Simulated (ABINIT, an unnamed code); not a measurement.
# Excitons of AlN (P6_3/mmc) on ever denser meshes, part 3 of 3

Aim: follow the lowest exciton of AlN (P6_3/mmc) as the mesh is refined.

ABINIT 10.8.3.22 (patched build) and the unnamed code; LDA and many-body steps on it, plane waves. Known limits of the many-body steps: not at the basis limit; coarse k mesh; bindings not settled in the k mesh.

So far. Step 13 (Empty states on the mesh, 6×6×4 mesh, 24 bands): On this mesh the gap is 3.749 eV.

### 14. Denser, shifted k mesh (6×6×4)

This step: Bethe-Salpeter equation on LDA with a scissors shift, plane waves, norm-conserving pseudopotentials.

run.abi

```
acell 3*1.0 Angstrom
rprim 
  3.312115741816 -0.000000000004 0.000000000000
  -1.656057870905 2.868376372688 0.000000000000
  0.000000000000 0.000000000000 4.187563000000
ntypat 2
znucl 13 7
natom 4
typat 1 1 2 2
xred 
  0.333333333333 0.666666666667 0.750000000000
  0.666666666667 0.333333333333 0.250000000000
  0.333333333333 0.666666666667 0.250000000000
  0.666666666667 0.333333333333 0.750000000000
pp_dirpath "pseudos"
pseudos "Al.upf, N.upf"
ecut 36
ngkpt 6 6 4
nshiftk 1
shiftk 0.11 0.21 0.31
kptopt 3
chksymbreak 0
istwfk *1
occopt 1
irdwfk 1
optdriver 99
bs_calctype 1
mbpt_sciss 1.135 eV
bs_loband 3
nband 13
bs_exchange_term 1
bs_coulomb_term 21
bs_coupling 0
bs_algorithm 2
bs_freq_mesh 0 11 0.1 eV
zcut 0.15 eV
ecuteps 3
ecutwfn 18
inclvkb 2
mdf_epsinf 4.66
irdden 1
bs_haydock_niter 300
bs_haydock_tol -0.02 0
indata_prefix "in"
outdata_prefix "out"
tmpdata_prefix "tmp"
```

Started as:

```
abinit run.abi > log
```

Numbers of over 12 decimals in the logs are rounded to 6 here.

The program printed:

```text
.Version 10.8.3.22 of ABINIT. v10.8.2 released Aug 2026.

 Symmetries : space group P6_3/m m c (#194); Bravais hP (primitive hexag.)
[... echo of the input left out ...]
== DATASET  1 ==================================================================
-   mpi_nproc: 1, omp_nthreads: -1 (-1 if OMP is not activated)

--- !DatasetInfo
iteration_state: {dtset: 1, }
dimensions: {natom: 4, nkpt: 144, mband: 13, nsppol: 1, nspinor: 1, nspden: 1, mpw: 993, }
cutoff_energies: {ecut:  18.0, pawecutdg:  -1.0, }
[...]
0.1000   4.2983   0.0016   3.9027   0.0010   4.4902   0.0018
   0.2000   4.2999   0.0031   3.9037   0.0020   4.4920   0.0037
[...]
0.8000   4.3313   0.0127   3.9240   0.0082   4.5291   0.0151
   0.9000   4.3403   0.0144   3.9298   0.0093   4.5398   0.0171

== END DATASET(S) ==============================================================
================================================================================

 -outvars: echo values of variables after computation  --------
           etotal      0.0000000000E+00
            nband          13
             nkpt         144
          spgroup         194
 [... the other variables as echoed above ...]

 Calculation completed.
```

Numbers from this step:

```yaml
direct_gap_of_the_transition_levels: 4.884 eV
transitions_in_the_window: 4320
coulomb_term_of_one_mesh_cell: 0.4904 eV
```

The ε₂ has structure finer than the step of the table below, so its rows give means over 1 eV, whole bins alone (the curve runs from 0 to 10.9 eV). Peaks (eV: height): BSE 6.7: 7.25, 8.0: 9.43; no electron-hole interaction 9.5: 9.96; Kohn-Sham, no shift 8.3: 9.91.

Mean over the three Cartesian directions of q; broadening 0.15 eV; transition window only. Limits: finite bands, cutoff and mesh; coarse k mesh; exciton not shown settled in the k mesh. Table of ε₂ by photon energy; means over each step:

| photon energy (eV) | BSE | no electron-hole interaction | Kohn-Sham, no shift |
| --- | --- | --- | --- |
| 1 | 0.0194 | 0.0104 | 0.0164 |
| 2 | 0.0450 | 0.0229 | 0.0380 |
| 3 | 0.0928 | 0.0411 | 0.0879 |
| 4 | 0.427 | 0.0800 | 0.324 |
| 5 | 1.40 | 0.277 | 1.05 |
| 6 | 5.08 | 0.934 | 3.23 |
| 7 | 7.09 | 2.93 | 4.69 |
| 8 | 8.76 | 4.35 | 8.30 |
| 9 | 6.59 | 7.81 | 7.79 |
| 10 | 4.08 | 8.18 | 5.70 |

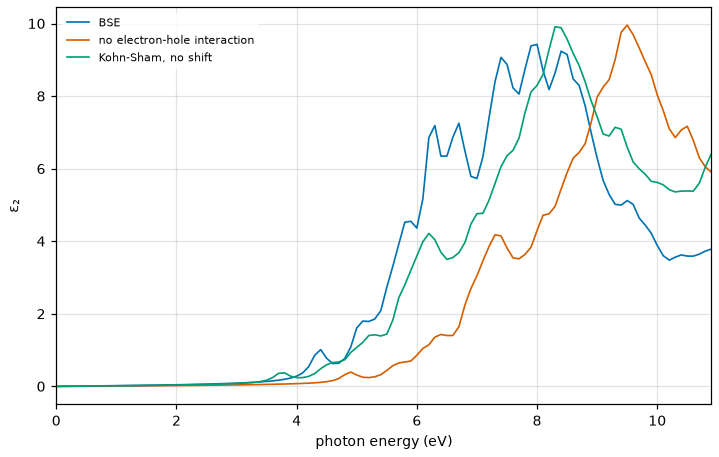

ε₂, plotted against photon energy.

### 15. Negative scissors

run.abi, as its differences from that of step 14:

```diff
@@ -17,6 +17,6 @@
 ecut 36
-ngkpt 6 6 4
+ngkpt 3 3 2
 nshiftk 1
-shiftk 0.11 0.21 0.31
-kptopt 3
+shiftk 0 0 0
+kptopt 1
 chksymbreak 0
@@ -27,18 +27,15 @@
 bs_calctype 1
-mbpt_sciss 1.135 eV
-bs_loband 3
-nband 13
+mbpt_sciss -3.0 eV
+bs_loband 6
+nband 10
 bs_exchange_term 1
-bs_coulomb_term 21
+bs_coulomb_term 11
 bs_coupling 0
-bs_algorithm 2
-bs_freq_mesh 0 11 0.1 eV
+bs_algorithm 1
+bs_freq_mesh 0 3 0.05 eV
 zcut 0.15 eV
-ecuteps 3
+ecuteps 3.6
 ecutwfn 18
 inclvkb 2
-mdf_epsinf 4.66
-irdden 1
-bs_haydock_niter 300
-bs_haydock_tol -0.02 0
+irdscr 1
 indata_prefix "in"
```

Started as:

```
abinit run.abi > log
```

The program printed:

```text
.Version 10.8.3.22 of ABINIT. v10.8.2 released Aug 2026.

 Symmetries : space group P6_3/m m c (#194); Bravais hP (primitive hexag.)
[... echo of the input left out ...]
== DATASET  1 ==================================================================
-   mpi_nproc: 1, omp_nthreads: -1 (-1 if OMP is not activated)

--- !DatasetInfo
iteration_state: {dtset: 1, }
dimensions: {natom: 4, nkpt: 6, mband: 10, nsppol: 1, nspinor: 1, nspden: 1, mpw: 996, }
cutoff_energies: {ecut:  18.0, pawecutdg:  -1.0, }
electrons: {nelect:   1.60000000E+01, charge:   0.00000000E+00, occopt:   1.00000000E+00, tsmear:   1.00000000E-02, }

 Exciton: Calculation of dielectric properties by solving the Bethe-Salpeter equation
 in frequency domain and reciprocal space on a transitions basis set.
 Based on a program developed by L. Reining, V. Olevano, F. Sottile,
 S. Albrecht, and G. Onida. Incorporated in ABINIT by M. Giantomassi.

.Using double precision arithmetic ; gwpc =  8

[... cell and pseudopotentials left out ...]
--------------------------------------------------------------------------------

 ==== K-mesh for the wavefunctions ====
 Number of points in the irreducible wedge :     6
[... list of points left out ...]
 Together with 24 symmetry operations and time-reversal symmetry
 yields    18 points in the full Brillouin Zone.

 ==== Q-mesh for the screening function ====
 Number of points in the irreducible wedge :     6
[... list of points left out ...]
 Together with 24 symmetry operations and time-reversal symmetry
 yields    18 points in the full Brillouin Zone.

 vcoul_init : cutoff-mode = AUXILIARY_FUNCTION
 q-points for optical limit:   1
     1)      0.000010    0.000020    0.000030
 setmesh: FFT mesh size selected  =    15x   15x   24
[...]
q = ( -0.000000  0.862691  0.000000) [r.l.u.]
 q = (  0.000000  0.000000  1.259448) [r.l.u.]
 Number of electrons calculated from density =   15.9902; Expected =   16.0000
 average of density, n =  0.059560
 r_s =    1.5885
 omega_plasma =   23.5414 [eV]

. Writing resonant excitonic Hamiltonian on file out_BSR; file size=   0.00 [Gb].
 Direct diagonalization of the resonant excitonic Hamiltonian, Matrix size= 108
. Using LAPACK sequential version.
 Excitonic eigenvalues in eV up to n=   32
  -0.52714   0.46901   1.05312   1.05478   1.68065   1.68341   1.68412   1.95810
   1.95838   1.97198   2.05099   2.05202   2.09725   2.10471   2.27568   2.27825
   2.32846   2.32996   2.89341   2.89389   2.91278   2.91762   2.93675   2.95314
   2.96375   2.98863   3.01025   3.02613   3.03256   3.04247   3.04378   3.06089

 First excitonic eigenvalue=   -0.53 [eV]
 Last  excitonic eigenvalue=    8.32 [eV]

 GW  direct gap       0.30  0.00 [eV]
 EXC direct gap       0.47  0.00 [eV]
 EXC binding energy  -0.17  0.00 [eV]

 Excitonic eigenvalues up to the GW energy gap [eV]

 Macroscopic dielectric function:
 omega [eV] <KS_RPA_nlf>  <GW_RPA_nlf>  <BSE>
   0.0000   2.9262   0.0000   6.7003   0.0000   3.5039   0.0000
   0.0500   2.9264   0.0010   6.7118   0.3845   3.4967  -0.0716
   0.1000   2.9269   0.0019   6.7311   0.8302   3.4751  -0.1513
[...]
0.4000   2.9365   0.0078   3.1308   2.2192   3.3495  -1.7908
   0.4500   2.9393   0.0088   2.9849   1.5960   3.7976  -2.5195

 Writing KS-RPA macroscopic dielectric function without local fields to file: out_RPA_NLF_MDF
 Writing GW-RPA macroscopic dielectric function without local fields to file: out_GW_NLF_MDF
 Writing EXC Macroscopic dielectric function to file: out_EXC_MDF

== END DATASET(S) ==============================================================
================================================================================

 -outvars: echo values of variables after computation  --------
           etotal      0.0000000000E+00
            nband          10
             nkpt           6
          spgroup         194
 [... the other variables as echoed above ...]

 Calculation completed.
```

The run ended normally, though the input holds a fault or crude settings.

The fault put into this input: negative scissors.

### 16. The runs together

| run | mesh | transitions | broadening (eV) | direct gap (eV) | lowest state (eV) | binding (eV) | mesh cell's term (eV) | tallest peak (eV) | height |
| --- | --- | --- | --- | --- | --- | --- | --- | --- | --- |
| excitons | 3×3×2 | 648 | 0.15 | 4.433 | 3.603 | 0.830 | 0.933 | 8.00 | 20.3 |
| triplet (no exchange term) | 3×3×2 | 144 | 0.15 | 4.433 | 3.530 | 0.903 | 0.933 | - | - |
| beyond Tamm-Dancoff | 3×3×2 | 144 | 0.15 | 4.433 | 3.610 | 0.823 | 0.933 | - | - |
| RPA with local fields (no direct term) | 3×3×2 | 648 | 0.15 | 4.433 | - | - | - | 9.70 | 20.0 |
| model screening | 3×3×2 | 648 | 0.15 | 4.433 | - | - | 0.981 | 8.00 | 20.8 |
| denser, shifted k mesh (3×3×4) | 3×3×4 | 1080 | 0.15 | 5.253 | - | - | 0.779 | 7.50 | 10.9 |
| denser, shifted k mesh (6×6×4) | 6×6×4 | 4320 | 0.15 | 4.884 | - | - | 0.490 | 8.00 | 9.43 |

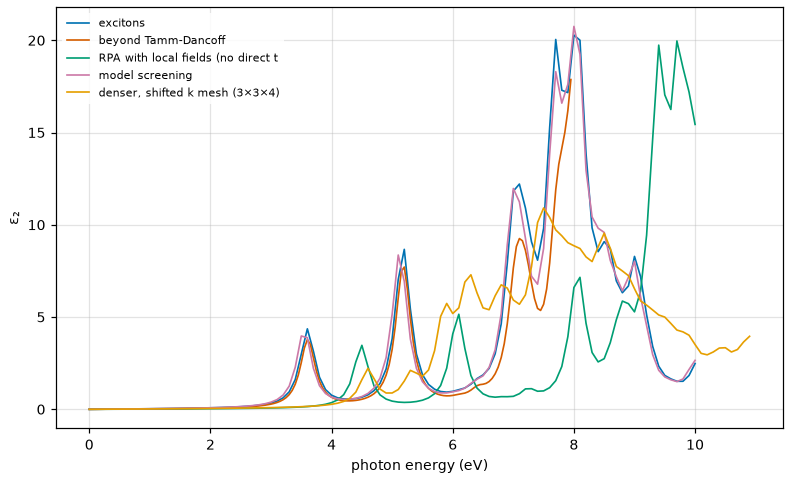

The spectra of the runs.

### 17. Outcome

- excitons: lowest state 3.603 eV (not settled in the k mesh)
- triplet (no exchange term): lowest state 3.530 eV (not settled in the k mesh)
- beyond Tamm-Dancoff: lowest state 3.610 eV (not settled in the k mesh)
- RPA with local fields (no direct term): tallest peak 9.7 eV
- model screening: tallest peak 8.0 eV
- denser, shifted k mesh (3×3×4): tallest peak 7.5 eV
- denser, shifted k mesh (6×6×4): tallest peak 8.0 eV

What this shows: On the 3×3×2 mesh the lowest exciton lies at 3.603 eV, 0.830 eV below the direct gap; one cell of the mesh carries a screened Coulomb term of 0.93 eV by a cubic estimate, rough for this lattice, so this binding is not shown settled. Triplet (no exchange term), against «excitons (3×3×2)»: the lowest state moves by −0.073 eV (keys changed: bs_loband, nband, bs_exchange_term and bs_freq_mesh). Triplets are dark. Beyond Tamm-Dancoff, against «excitons (3×3×2)»: the lowest state moves by +0.007 eV (keys changed: bs_loband, nband, bs_coupling and bs_freq_mesh). RPA with local fields (no direct term), against «excitons (3×3×2)»: the tallest peak goes from 8.00 eV to 9.70 eV (keys changed: bs_coulomb_term, bs_algorithm, bs_haydock_niter and bs_haydock_tol). Model screening, against «excitons (3×3×2)»: the tallest peak stays (keys changed: bs_coulomb_term, bs_algorithm, irdscr, mdf_epsinf, irdden, bs_haydock_niter and bs_haydock_tol). Denser, shifted k mesh (3×3×4), against «model screening (3×3×2)»: the tallest peak goes from 8.00 eV to 7.50 eV (keys changed: ngkpt, shiftk, kptopt, nband, bs_freq_mesh, ecuteps and the band window). Denser, shifted k mesh (6×6×4), against «denser, shifted k mesh (3×3×4)»: the tallest peak goes from 7.50 eV to 8.00 eV (keys changed: ngkpt). For «beyond Tamm-Dancoff» the program prints the energy to 0.01 eV alone, so further digits and smaller shifts mean nothing. A rigid shift treats all transitions alike. In the G0W0 table the openings from the upper filled bands to the empty bands at the same k run from +1.14 to +1.44 eV (median +1.36), where the shift is +1.14 eV, so peaks stand off by such differences. Lines within a few meV of each other can be one level split by numerical noise, or distinct levels. Screening is static and electronic alone, and only transitions inside the band window count. The 3×3×2 mesh is coarse for this cell, which bears on the long-range parts of exchange and screening.

[Paths, hosts, dates, memory and timing lines, banners, echoed tables and standing remarks are left out of the program output.]

[Logs are printed without paths, hosts, clocks, repeated set-up lines and the standing remarks that a program may print on its own settings, such as how far it seeks lower states.]

[Runs of the session that timed out or met a known fault of the program may be left out.]

[Hosts, paths, dates, database ids (printed as entryN), source tags and the programs' standing remarks are cut or masked in the printed files.]

[G0W0 gaps are taken among the corrected bands and points alone; a level outside them can change the order at an edge.]

[Where the unnamed code stands beside ABINIT at settings called matched, ABINIT's density can come from a denser mesh and the files from another edition; pairs whose starting gaps differed by over 0.03 eV were left out, so agreement reads better than it is.]
